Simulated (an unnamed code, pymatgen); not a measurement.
# Lattice constants of V₃Sn: measured and computed

V₃Sn in the cubic space group Pm3̄n, with a = 4.970 Å, as measured (doi:10.2320/matertrans1960.27.225). The cell and the atoms were relaxed at zero pressure with six functionals in the unnamed code.

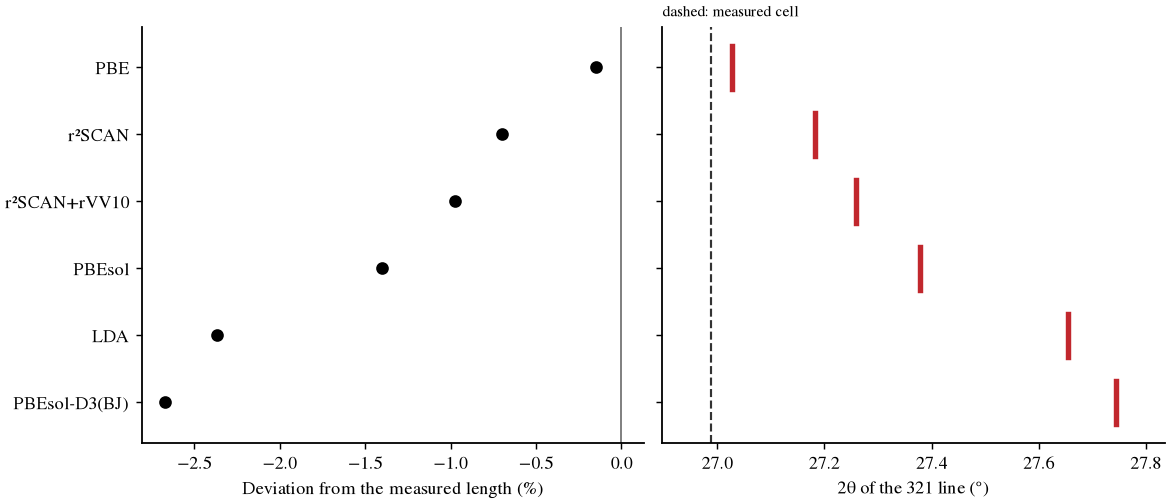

The volume deviates by −7.8 % with PBEsol-D3(BJ), the smallest cell, to −0.4 % with PBE, the largest. LDA, PBEsol and PBE follow in their usual order: LDA binds most strongly, PBE least. The dispersion correction in PBEsol-D3(BJ) makes the cell's volume 3.8 % smaller than with PBEsol alone. In a powder pattern that matters: with X-rays of 0.6199 Å the (321) line stands at 26.99° for the measured cell and between 27.03° and 27.74° for the computed ones, a smaller cell giving the larger angle. The computed cells leave out thermal expansion and zero-point motion, which usually make a real cell slightly larger; the temperature of the measurement isn't recorded.

| functional | a (Å) | volume (%) |
| --- | --- | --- |
| measured | 4.970 |  |
| PBEsol-D3(BJ) | 4.837 | −7.8 |
| LDA | 4.852 | −6.9 |
| PBEsol | 4.900 | −4.1 |
| r²SCAN+rVV10 | 4.922 | −2.9 |
| r²SCAN | 4.935 | −2.1 |
| PBE | 4.963 | −0.4 |

What the underlying runs cost (V3Sn), all on 4 threads of Arm Neoverse V1, shared host:

| program | run | level | atoms | k-mesh | cutoff | wall time |
| --- | --- | --- | --- | --- | --- | --- |
| pymatgen | X-ray powder pattern | – | – | – | – | 1.9 s |
| unnamed code | cell relaxation | PBEsol, spin-polarised | 8 | 7×7×7 | 420 eV | 49 s |
| unnamed code | cell relaxation | PBE, spin-polarised | 8 | 7×7×7 | 420 eV | 30 s |
| unnamed code | cell relaxation | LDA, spin-polarised | 8 | 7×7×7 | 420 eV | 54 s |
| unnamed code | cell relaxation | r2SCAN, spin-polarised | 8 | 7×7×7 | 500 eV | 1.8 min |
| unnamed code | cell relaxation | r2SCAN+rVV10, spin-polarised | 8 | 7×7×7 | 500 eV | 2.1 min |
| unnamed code | cell relaxation | PBEsol-D3(BJ), spin-polarised | 8 | 7×7×7 | 420 eV | 46 s |
